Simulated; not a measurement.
## Zr_Si (+1) in a 108-atom cell of SiC (P6_3mc)

How does the lattice of SiC (P6_3mc) respond to Zr_Si at charge +1, and which states lie at the filling edge? The model is a cell of 108 host atoms with 1 Si taken out and 1 Zr put in.

Method: plane-wave PAW DFT, r2SCAN; relaxation and single points of a defect supercell at fixed charge in a uniform background.

## (1) The structure

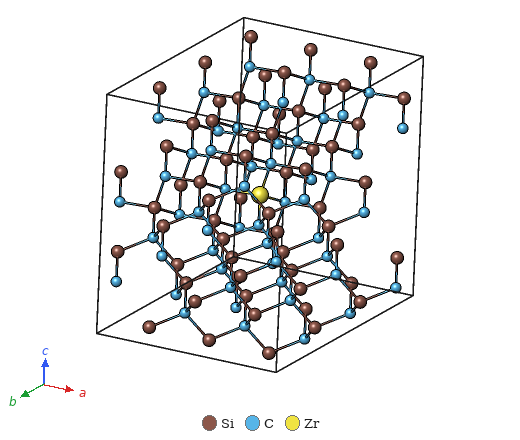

The cell as given, from a free direction (silicon brown, carbon blue, zirconium yellow). Some periodic images of atoms are drawn too.

The cell holds 108 atoms: 53 Si, 54 C and 1 Zr. Its edges and angles: a = 9.236 Å, b = 9.236 Å, c = 15.108 Å, α = 90.0°, β = 90.0°, γ = 120.0°. It derives from SiC (space group P6_3mc). Nearest the centre at fractional (0.667, 0.667, 0.500): Zr101 at 0.00 Å, C71 at 1.89 Å, C107 at 1.89 Å, C59 at 1.89 Å, C104 at 1.89 Å, Si77 at 3.08 Å, Si53 at 3.08 Å, Si5 at 3.08 Å. The cell carries charge +1.

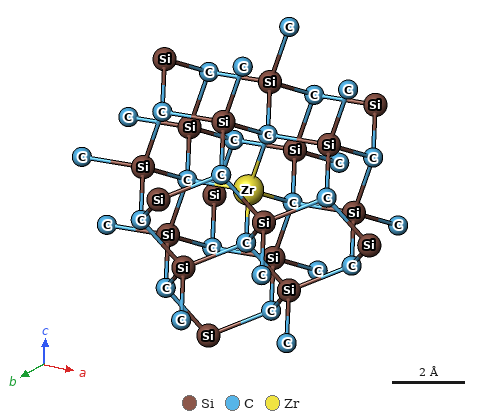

The atoms within 5 Å of the centre.

The host's dielectric constants go in as inputs: (7.09, 7.09, 7.35) for the electrons alone, (10.43, 10.43, 10.95) with the ions, computed on the host (DFPT, PBEsol, on the r2SCAN cell), and a cell off the functional's own equilibrium shifts the ionic part.

The cell's shortest repeat is 9.2 Å.

The run is spin-polarised, with the moment locked to 1 μB.

## (2) Relaxing the atoms, r2SCAN

Random displacements of about 0.05 Å break the site symmetry at the start, so that the relaxation can reach a distorted minimum if there is one. Forces are taken at one point at (¼, ¼, ¼). The cell holds 1 electron fewer than the neutral one, with a uniform background that keeps it neutral on the whole. The electron count is odd, so at least one spin is unpaired; this run locks the moment at 1 μB.

File qp1_M1.relax/input.yaml:

```yaml
crystal:
  lattice:
    - [3.07866498, 0.0, 0.0]
    - [-1.53933249, 2.66620208, 0.0]
    - [0.0, 0.0, 15.1078644]
  atoms:
    - { symbol: Si, position: [0.33333333, 0.66666667, 0.8329854] }
    - { symbol: Si, position: [0.66666667, 0.33333333, 0.3329854] }
    - { symbol: Si, position: [0.66666667, 0.33333333, 0.66650102] }
    - { symbol: Si, position: [0.33333333, 0.66666667, 0.16650102] }
    - { symbol: Si, position: [0.0, 0.0, 0.49972248] }
    - { symbol: Si, position: [0.0, 0.0, 0.99972248] }
    - { symbol: C, position: [0.0, 0.0, 0.87436694] }
    - { symbol: C, position: [0.0, 0.0, 0.37436694] }
    - { symbol: C, position: [0.33333333, 0.66666667, 0.70799668] }
    - { symbol: C, position: [0.66666667, 0.33333333, 0.20799668] }
    - { symbol: C, position: [0.66666667, 0.33333333, 0.54152848] }
    - { symbol: C, position: [0.33333333, 0.66666667, 0.04152848] }
  supercell: [3, 3, 1]
  defects: [{ substitution: { at: 100, symbol: Zr } }]
total_charge: 1
basis:
  ecutwfc: 500
  xc_grid: 2
hamiltonian:
  xc: r2scan
  pseudopotentials: { kind: paw, paw: { folder: soft_1 } }
kpoints:
  mp_grid: { grid: [1, 1, 1], shift: [0.25, 0.25, 0.25] }
magnetization:
  spin_polarized: true
  initial_magnetization: 1
  spin_locking: { lock_magnetization: hard }
scf:
  occupations: { method: fixed }
  max_iter: 80
output:
  forces: true
  charged_corrections:
    epsilon: [7.09, 7.09, 7.35]
    static_epsilon: [10.43, 10.43, 10.95]
relax:
  f_tol: 0.02
  max_steps: 80
  random_displacement: { amplitude: 0.05, seed: 2339 }
checkpoint:
  write: "../qp1_M1.relax.run"
  compress: false
  write_wavefunctions: true
  write_every: 100000
```

Run with:

```
$ dft run input.yaml --threads 4 --pin off --max-ram 15073MiB --backend cpu --events-out ev --progress --plain --runs-dir out
```

Numbers of over 12 decimals in the logs are rounded to 6 here.

What it wrote:

```text
[... repeated set-up lines and file paths are left out, and long positions are rounded to six places ...]
Warning: This run holds its total moment fixed (magnetization.spin_locking.lock_magnetization: hard) and mixes its density by anderson or broyden (scf.mixing.algorithm, typed or taken by auto). [...]
Engine: dft, aarch64-unknown-linux-gnu
Pseudopotentials: kind: paw
Pseudopotential: Si, paw, valence charge 4, recommended cutoff 500 eV (meta_gga), soft_1/Si.paw
Pseudopotential: C, paw, valence charge 4, recommended cutoff 500 eV (meta_gga), soft_1/C.paw
Pseudopotential: Zr, paw, valence charge 12, recommended cutoff 500 eV (meta_gga), soft_1/Zr.paw
Functional definition: r2SCAN
  parameter k0 = 0.174
  parameter k1 = 0.065
  parameter a1 = 4.9479
  exchange = r2scan_x(k0 = k0, k1 = k1, a1 = a1)
  correlation = r2scan_c
Crystal: 108 atoms, lattice volume = 1116.095 Å³
Basis set: ecut = 500 eV, 28399 PW (Γ), exchange–correlation on 144×144×240 points (8 copies of the dense FFT grid, shifted against one another)
Bands: 328, of which v1, the nominal top of the filled ones, is band 220 counted from 1 (219 counted from 0)
Symmetry: 1 space group operations
k-points: 1
Non-local potential: Si, projectors of the file, l = 0: 2, l = 1: 2, l = 2: 1
Non-local potential: C, projectors of the file, l = 0: 2, l = 1: 2, l = 2: 1
Non-local potential: Zr, projectors of the file, l = 0: 3, l = 1: 2, l = 2: 2, l = 3: 1
PAW form: soft (Blöchl's): semilocal exchange-correlation on the pseudo side does not see the compensation charge
PAW frozen core: Si, regenerated for the run's functional (the file was generated under x = pbe(κ = 0.804, μ = 0.219515), c = pbe(β = 0.066725))
PAW frozen core: C, regenerated for the run's functional (the file was generated under x = pbe(κ = 0.804, μ = 0.219515), c = pbe(β = 0.066725))
PAW frozen core: Zr, regenerated for the run's functional (the file was generated under x = pbe(κ = 0.804, μ = 0.219515), c = pbe(β = 0.066725))
PAW one-centre angular grid: Si, 302 points (default); XC on 160 Gauss nodes
PAW one-centre angular grid: C, 302 points (default); XC on 219 of its mesh's 2255 points in the sphere
PAW one-centre angular grid: Zr, 590 points (default); XC on 160 Gauss nodes
Initial density: superposition of atomic densities (chi_scale 0.1, normalization cell, long waves kept (reshape's long-wave potential 0.57 eV rms))
Starting moments: Σ|m| = 1 μB on 108 of 108 sites
Initial wavefunctions: pseudopotential atomic-orbital guess
Functional: x = r2scan, c = r2scan; τ floored in thin density (d = 2e-4 eV/Å³)
SCF iter   1: F=—  HF=-51775.019684 eV  |F-HF|=—  |Δ(HF+E_count)|=         —  Δρ=7.32e-2 (↑7.32e-2 ↓7.25e-2)  dr2=3.21e2  dr2_τ=7.63e0  dr2_m=2.93e-2  M=1.000 μB ∫|m|=1.014 μB  β_m=1.20  ethr=3.10e-3  ⟨swp⟩=5.0  Hψ=2222  notcnv=0  defer=212
preconditioner: auto → Resta (q_TF=auto, 2.335 Å⁻¹)  ε∞=3.9  [insulator: Δε(μ)=0.206 eV  Ē_g=13.490 eV  n_scr=244 (ndim 8)  ℏωp=23.1 eV  f_vac=0.000  ε∞_Penn≈3.9]
spin=Collinear: Resta preconditioning applied to the charge; magnetization (m = ρ↑ − ρ↓) channel mixes plain (no charge-response kernel on spin).
SCF iter   2: F=—  HF=-51712.457173 eV  |F-HF|=—  |Δ(HF+E_count)|=    6.26e1  Δρ=4.28e-2 (↑4.28e-2 ↓4.27e-2)  dr2=1.08e2  dr2_τ=3.92e-1  dr2_m=1.22e-3  M=1.000 μB ∫|m|=1.155 μB  β_m=1.20  ethr=3.10e-3  ⟨swp⟩=3.0  Hψ=1121  notcnv=0  defer=208  κ⁻¹=1.0e0(r=1)
SCF iter   3: F=—  HF=-51691.780396 eV  |F-HF|=—  |Δ(HF+E_count)|=    2.07e1  Δρ=1.68e-2 (↑1.57e-2 ↓1.68e-2)  dr2=9.70e0  dr2_τ=5.63e-2  dr2_m=9.23e-2  M=1.000 μB ∫|m|=1.410 μB  β_m=1.20  ethr=3.10e-3  ⟨swp⟩=4.0  Hψ=1587  notcnv=0  defer=213  κ⁻¹=7.1e-2(r=2)
SCF iter   4: F=—  HF=-51692.306705 eV  |F-HF|=—  |Δ(HF+E_count)|=   5.26e-1  Δρ=1.18e-2 (↑1.18e-2 ↓1.18e-2)  dr2=4.56e0  dr2_τ=1.92e-2  dr2_m=2.27e-3  M=1.000 μB ∫|m|=1.266 μB  β_m=1.20  ethr=2.21e-3  ⟨swp⟩=2.5  Hψ=619  notcnv=0  defer=212  κ⁻¹=6.5e-3(r=3)
SCF iter   5: F=—  HF=-51693.086929 eV  |F-HF|=—  |Δ(HF+E_count)|=   7.80e-1  Δρ=7.08e-3 (↑3.88e-3 ↓7.08e-3)  dr2=3.42e0  dr2_τ=1.89e-2  dr2_m=8.53e-2  M=1.000 μB ∫|m|=1.339 μB  β_m=1.20  ethr=1.04e-3  ⟨swp⟩=4.0  Hψ=768  notcnv=0  defer=213  κ⁻¹=6.9e-4(r=4)
SCF iter   6: F=—  HF=-51692.961446 eV  |F-HF|=—  |Δ(HF+E_count)|=   1.25e-1  Δρ=5.77e-3 (↑3.97e-3 ↓5.77e-3)  dr2=1.68e0  dr2_τ=8.73e-3  dr2_m=3.83e-2  M=1.000 μB ∫|m|=1.233 μB  β_m=1.20  ethr=7.79e-4  ⟨swp⟩=2.0  Hψ=563  notcnv=0  defer=213  κ⁻¹=4.8e-4(r=5)
SCF iter   7: F=—  HF=-51692.958014 eV  |F-HF|=—  |Δ(HF+E_count)|=   3.43e-3  Δρ=3.16e-3 (↑2.18e-3 ↓3.16e-3)  dr2=7.58e-1  dr2_τ=3.20e-3  dr2_m=1.83e-2  M=1.000 μB ∫|m|=1.334 μB  β_m=1.20  ethr=3.83e-4  ⟨swp⟩=2.5  Hψ=634  notcnv=0  defer=213  κ⁻¹=4.0e-4(r=6)
SCF iter   8: F=—  HF=-51692.954836 eV  |F-HF|=—  |Δ(HF+E_count)|=   3.18e-3  Δρ=3.22e-3 (↑8.74e-4 ↓3.22e-3)  dr2=3.30e-1  dr2_τ=3.75e-3  dr2_m=3.24e-2  M=1.000 μB ∫|m|=1.367 μB  β_m=1.20  ethr=1.73e-4  ⟨swp⟩=3.0  Hψ=838  notcnv=0  defer=213  κ⁻¹=1.6e-4(r=7)
SCF iter   9: F=—  HF=-51692.959724 eV  |F-HF|=—  |Δ(HF+E_count)|=   4.89e-3  Δρ=1.12e-3 (↑5.78e-4 ↓1.12e-3)  dr2=3.79e-2  dr2_τ=3.01e-4  dr2_m=3.22e-3  M=1.000 μB ∫|m|=1.241 μB  β_m=1.20  ethr=7.51e-5  ⟨swp⟩=2.0  Hψ=577  notcnv=0  defer=213  κ⁻¹=2.5e-5(r=8)
SCF iter  10: F=—  HF=-51692.962297 eV  |F-HF|=—  |Δ(HF+E_count)|=   2.57e-3  Δρ=7.49e-4 (↑3.72e-4 ↓7.49e-4)  dr2=2.23e-2  dr2_τ=1.81e-4  dr2_m=1.17e-3  M=1.000 μB ∫|m|=1.198 μB  β_m=1.20  ethr=8.63e-6  ⟨swp⟩=3.5  Hψ=848  notcnv=0  defer=213  κ⁻¹=2.3e-5(r=8)
SCF iter  11: F=—  HF=-51692.962490 eV  |F-HF|=—  |Δ(HF+E_count)|=   1.93e-4  Δρ=4.15e-4 (↑2.30e-4 ↓4.15e-4)  dr2=6.36e-3  dr2_τ=5.27e-5  dr2_m=4.08e-4  M=1.000 μB ∫|m|=1.181 μB  β_m=1.20  ethr=5.08e-6  ⟨swp⟩=3.0  Hψ=847  notcnv=0  defer=213  κ⁻¹=7.8e-5(r=8)
SCF iter  12: F=—  HF=-51692.962215 eV  |F-HF|=—  |Δ(HF+E_count)|=   2.75e-4  Δρ=1.23e-4 (↑1.21e-4 ↓1.23e-4)  dr2=4.18e-4  dr2_τ=3.29e-6  dr2_m=6.68e-6  M=1.000 μB ∫|m|=1.184 μB  β_m=1.20  ethr=1.45e-6  ⟨swp⟩=1.5  Hψ=661  notcnv=0  defer=213  κ⁻¹=1.7e-5(r=8)
SCF iter  13: F=—  HF=-51692.962382 eV  |F-HF|=—  |Δ(HF+E_count)|=   1.67e-4  Δρ=1.05e-4 (↑4.79e-5 ↓1.05e-4)  dr2=4.40e-4  dr2_τ=3.51e-6  dr2_m=2.73e-5  M=1.000 μB ∫|m|=1.184 μB  β_m=1.20  ethr=9.53e-8  ⟨swp⟩=2.0  Hψ=887  notcnv=0  defer=213  κ⁻¹=2.8e-5(r=8)
SCF iter  14: F=—  HF=-51692.962398 eV  |F-HF|=—  |Δ(HF+E_count)|=   1.62e-5  Δρ=2.42e-5 (↑2.33e-5 ↓2.42e-5)  dr2=1.70e-5  dr2_τ=2.07e-7  dr2_m=1.22e-6  M=1.000 μB ∫|m|=1.185 μB  β_m=1.20  ethr=9.53e-8  ⟨swp⟩=3.0  Hψ=887  notcnv=0  defer=213  κ⁻¹=6.6e-6(r=8)
[...]
relax step  21: F+E_penalty+E_count = -51699.06833289 eV  Δ(F+E_penalty+E_count) = -5.154e-3 eV  max|allowed force component| = 4.706e-2 eV/Å  Δτ_max = 0.0242 Å  (12 SCF iters, accepted)
relax step  22: F+E_penalty+E_count = -51699.06827665 eV  Δ(F+E_penalty+E_count) = +5.624e-5 eV  max|allowed force component| = 9.692e-2 eV/Å  Δτ_max = 0.0408 Å  (11 SCF iters, rejected (line search))
relax step  23: F+E_penalty+E_count = -51699.06908967 eV  Δ(F+E_penalty+E_count) = -7.568e-4 eV  max|allowed force component| = 6.135e-2 eV/Å  Δτ_max = 0.0204 Å  (10 SCF iters, accepted)
relax step  24: F+E_penalty+E_count = -51699.06992893 eV  Δ(F+E_penalty+E_count) = -8.393e-4 eV  max|allowed force component| = 1.195e-2 eV/Å  Δτ_max = 0.0061 Å  (9 SCF iters, dr2 threshold 5.27e-7 eV, accepted)
iter 1 solved again at ethr=1.14e-11 eV; its pass at ethr=3.10e-3 eV (dr2=4.99e-8 eV) is discarded
SCF iter   1: F=—  HF=-51699.069929 eV  |F-HF|=—  |Δ(HF+E_count)|=         —  Δρ=1.22e-6 (↑9.20e-7 ↓1.22e-6)  dr2=4.98e-8  dr2_τ=4.99e-10  dr2_m=2.12e-9  M=1.000 μB ∫|m|=1.192 μB  β_m=1.20  ethr=1.14e-11  ⟨swp⟩=1.0  Hψ=1478  notcnv=0  defer=202
SCF iter   2: F=-51699.069929 eV  HF=-51699.069929 eV  |F-HF|=5.30e-9  |Δ(HF+E_count)|=   8.35e-9  Δρ=8.12e-7 (↑6.83e-7 ↓8.12e-7)  dr2=2.70e-8  dr2_τ=1.18e-10  dr2_m=2.66e-10  M=1.000 μB ∫|m|=1.192 μB  ethr=1.13e-11  ⟨swp⟩=1.5  Hψ=1554  notcnv=0
SCF 25 converged in 2 iterations: F = -51699.069929 eV  dr2 = 2.70e-8
relax step  25: F+E_penalty+E_count = -51699.06992894 eV  Δ(F+E_penalty+E_count) = -1.229e-8 eV  max|allowed force component| = 1.190e-2 eV/Å  Δτ_max = 0.0000 Å  (2 SCF iters, accepted)
NSCF: frozen V_eff on 1 k-points
the band table was solved once a step of the walk had ended and its energy, with any forces and stress, was formed, with the checks that follow a solve (3375 applications of the Hamiltonian). They found nothing against the state; [...]
iter 1 solved again at ethr=6.11e-12 eV; its pass at ethr=3.10e-3 eV (dr2=2.68e-8 eV) is discarded
SCF iter   1: F=—  HF=-51699.069929 eV  |F-HF|=—  |Δ(HF+E_count)|=         —  Δρ=8.12e-7 (↑6.82e-7 ↓8.12e-7)  dr2=2.69e-8  dr2_τ=1.18e-10  dr2_m=2.65e-10  M=1.000 μB ∫|m|=1.192 μB  β_m=1.20  ethr=6.11e-12  ⟨swp⟩=1.0  Hψ=1826  notcnv=0
SCF iter   2: F=-51699.069929 eV  HF=-51699.069929 eV  |F-HF|=2.64e-9  |Δ(HF+E_count)|=   2.43e-9  Δρ=5.21e-7 (↑5.21e-7 ↓5.17e-7)  dr2=9.39e-9  dr2_τ=6.38e-11  dr2_m=1.07e-11  M=1.000 μB ∫|m|=1.192 μB  ethr=6.11e-12  ⟨swp⟩=3.0  Hψ=1240  notcnv=0
SCF 26 converged in 2 iterations: F = -51699.069929 eV  dr2 = 9.39e-9
NSCF: frozen V_eff on 1 k-points
the band table was solved once a step of the walk had ended and its energy, with any forces and stress, was formed, with the checks that follow a solve (2108 applications of the Hamiltonian). They found nothing against the state; [...]
SCF converged after 2 iterations
Stability not checked: this state was not tested for a lower state beside it, because the mixer in use, unlike msr1, does not test its closes by its own steps (another_mixer; see scf.mixing.algorithm and scf.lower_state_search)
Magnetization: 1.0000 μB (220.0000 up, 219.0000 down)
Absolute magnetization: 1.1965 μB (∫|ρ↑−ρ↓|, with the PAW one-centre terms)
Spin contamination: 0.0044 ħ² per cell (⟨S²⟩ above its minimum at these occupations)
Per-site moments (μB) at R_I (Å): [(9.906797659181595e-5, 0.775626), (-0.000298932, 0.775096), (-0.000106643, 0.775440), [... 105 left out ...]
Free energy (F): -51699.069929 eV
Harris-Foulkes:  -51699.069929 eV  (|F-HF|=2.64e-9)
Internal energy: -51699.069929 eV  (E = F + TS)
E sigma→0 (E₀):  -51699.069929 eV
Fermi energy:    9.281279 (↑ 9.281279, ↓ 9.262541) eV
--- Per-component energies (eV) ---
  E_band       = 1264.541164
  E_kinetic    = 7484.779597
  E_local      = -5995.583354  (includes V_loc(G=0)·N_el)
  E_nonlocal   = 2434.609144
  E_hartree    = 2070.502344
  E_xc         = -5568.751617
  E_vxc        = -6505.600746  (∫ρ·V_xc dr)
  E_paw        = -35938.046156  (= ΣΔE_a)
  E_vpaw       = -599.993068  (= ΣTr[D̂ρ^β])
  E_aug_tail   = 0.000776  (compensation charges beyond the density's cutoff)
  E_vtau       = 305.324801  (kinetic-family band-sum trace: ∫τ·v_τ [+ j·A + Jᵃ·Aᵃ] dr)
  E_ewald      = -16181.027179
  E_core_change = -5.553486  (= ΣΔE_core)
  E_smearing   = -0.000000  (= −TS)
  E_closure    = -0.000000  (closes the sum)
  E_deformation_potential = 18.317733  (in the stress; not in F)
  Σ components = -51699.069929   (vs F -51699.069929, Δ=0.00e0)
--- Forces (eV/Å), atoms counted from 1 ---
  atom   1  Si     0.00143735    -0.00117025    -0.00173843
  atom   2  Si    -0.00149026     0.00325373    -0.00012553
  [... 2 atoms left out ...]
  atom   5  Si     0.00790394    -0.00554779    -0.00064240
  [... 47 atoms left out ...]
  atom  53  Si     0.00415010    -0.00598431    -0.00138984
  [... 5 atoms left out ...]
  atom  59  C      0.00150862    -0.01037927    -0.00287660
  [... 5 atoms left out ...]
  atom  65  Si     0.00421526     0.00036734    -0.00577741
  [... 5 atoms left out ...]
  atom  71  C     -0.00770513     0.01020981     0.00507933
  [... 5 atoms left out ...]
  atom  77  Si     0.00147306     0.00211783    -0.00591660
  [... 11 atoms left out ...]
  atom  89  Si     0.00851993     0.00034977    -0.00219007
  [... 11 atoms left out ...]
  atom 101  Zr    -0.00087921    -0.00231964     0.00811025
  [... 2 atoms left out ...]
  atom 104  C      0.00543924     0.00070949    -0.00046642
  [... 2 atoms left out ...]
  atom 107  C     -0.00285604    -0.00142405     0.00226979
  [... 1 atom left out ...]
  max |Σ_I F_I| component: 5.31e-2 eV/Å
--- Charged-cell corrections in eV (Makov–Payne, q = +1.000 e, ε = [10.430, 10.430, 10.950]) ---
  F (periodic)     = -51699.069929  (uncorrected; the corrections below are reported, never added to it)
  E_corr1          = +0.166523  (monopole, q²α_M/2ε̄L, of the cell on which ε is isotropic)
  F Makov-Payne    = -51698.903406  (F + E_corr1; no measured alignment; for a localised charge, not one spread in a band: unchecked)
  no potential alignment in this run, which stands beside a crystal: run the host's input off dft write-host-input, and read the two finished runs by dft place-levels (neither reads a slab, a wire or a sheet, whose cell leaves a vacuum)
--- Band table (eV) ---
  k-point 0 ↑: bands = ["-39.8943", "-17.5735", "-17.4835", "-17.4547", [... 320 left out ...] "18.2707", "18.2893", "18.3231", "18.3493"]
  k-point 0 ↓: bands = ["-39.8194", "-17.4303", "-17.4065", "-17.4003", [... 320 left out ...] "18.2775", "18.2966", "18.3303", "18.3591"]
--- Relaxed structure (25 steps of the walk, 20 accepted, 0 SCFs on fresh bases) ---
  F+E_penalty+E_count = -51699.06992894 eV   max|allowed force component| = 1.190e-2 eV/Å
  atoms:
    - { symbol: Si, position: [0.111488, 0.221471, 0.833234] }
    - { symbol: Si, position: [0.222089, 0.110775, 0.332804] }
    [... 2 atoms left out ...]
    - { symbol: Si, position: [0.002785, 0.002131, 0.500905] }
    [... 47 atoms left out ...]
    - { symbol: Si, position: [0.330698, 0.330133, 0.500991] }
    [... 5 atoms left out ...]
    - { symbol: C, position: [0.547614, 0.426621, 0.547105] }
    [... 5 atoms left out ...]
    - { symbol: Si, position: [0.329870, 0.667431, 0.500728] }
    [... 5 atoms left out ...]
    - { symbol: C, position: [0.545502, 0.787205, 0.546742] }
    [... 5 atoms left out ...]
    - { symbol: Si, position: [0.665533, 0.002990, 0.500741] }
    [... 11 atoms left out ...]
    - { symbol: Si, position: [0.665958, 0.330741, 0.500980] }
    [... 11 atoms left out ...]
    - { symbol: Zr, position: [0.664583, 0.667537, 0.491164] }
    [... 2 atoms left out ...]
    - { symbol: C, position: [0.666032, 0.667358, 0.350361] }
    [... 2 atoms left out ...]
    - { symbol: C, position: [0.905990, 0.785180, 0.546737] }
    [... 1 atom left out ...]
```

Elapsed: 36 min, on 4 threads of Arm Neoverse V1, shared host; peak memory 5.4 GiB; 2.4 h of CPU time.

Relaxation path (22 of 25):

```tsv
step	energy less that of the first step (eV)	largest force component (eV/Å)
1	0.0000	6.0664
2	-5.0279	1.2038
3	-5.8682	1.9010
4	-6.0379	0.7239
6	-6.0801	0.0652
7	-6.0809	0.0524
8	-6.0813	0.0280
9	-6.0819	0.0400
10	-6.0301	0.7985
11	-6.0827	0.0431
12	-6.0838	0.0534
14	-6.0882	0.1035
15	-6.0917	0.1605
16	-6.0953	0.2020
17	-5.9341	1.4898
18	-6.1008	0.1257
19	-6.0873	0.3562
20	-6.1004	0.1624
22	-6.1059	0.0969
23	-6.1067	0.0614
24	-6.1075	0.0119
25	-6.1075	0.0119
```

Relaxation steps 10, 17, 19, 20, 22 were tried and not accepted.

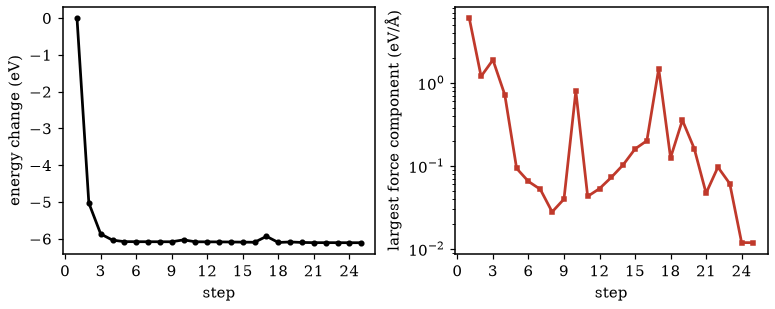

Energy and largest force along the relaxation.

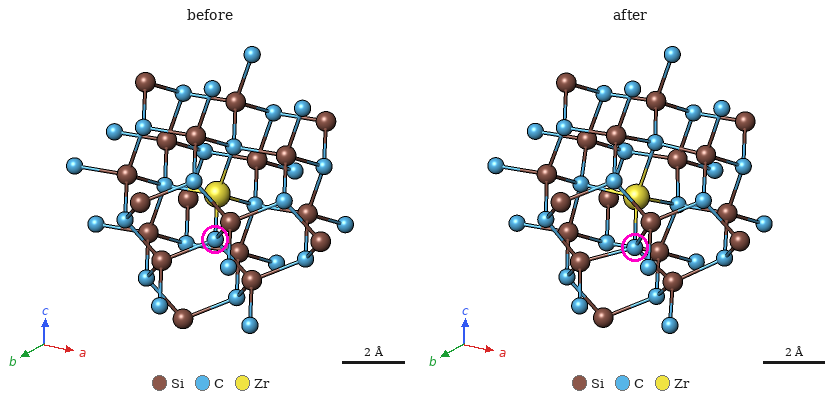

Before and after: the atoms that start within 5 Å of the centre. C104, which moves most, is ringed if it is among them.

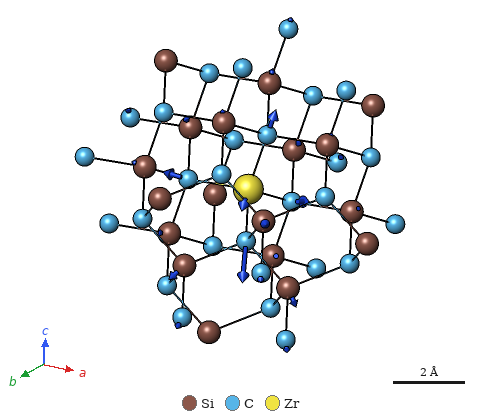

Displacements in the relaxation from the typed sites near the centre, exaggerated, the mean shift taken out; the longest in the cell stands for 0.36 Å.

The atoms that moved most (Å, from the sites as typed, ahead of the random displacement, the mean shift of all atoms taken out):

```tsv
atom	dx	dy	dz	length
C104	-0.010	0.009	-0.362	0.362
C71	-0.138	0.078	0.080	0.177
C59	0.008	-0.140	0.085	0.164
C107	0.122	0.062	0.080	0.159
Zr101	-0.025	0.010	-0.128	0.131
Si62	-0.062	0.037	-0.073	0.103
Si98	0.051	0.036	-0.070	0.094
Si50	-0.005	-0.060	-0.068	0.091
```

The largest force component ends at 0.0119 eV/Å, within the tolerance of 0.02 eV/Å. The energy fell by 6.11 eV, counted from the randomly displaced start.

Neighbours of Zr101 at the end:

```tsv
atom	distance (Å)
C71	2.086
C59	2.104
C107	2.106
C104	2.127
Si62	3.065
Si50	3.075
Si98	3.082
Si65	3.094
Si77	3.097
Si53	3.104
Si5	3.111
Si89	3.121
Si29	3.124
```

[end of part 1 of 2]

[Logs are printed without paths, hosts, clocks, repeated set-up lines and the standing remarks that a program may print on its own settings, such as how far it seeks lower states.]

[Hosts, paths, dates, database ids (printed as entryN), source tags and the programs' standing remarks are cut or masked in the printed files.]

[A defect's name tells the site on which it was built; relaxed atoms can leave that site.]

[For some hosts the program warned that the k-mesh of the response run may be too coarse for force constants and the static dielectric constant; such warnings are not shown here.]
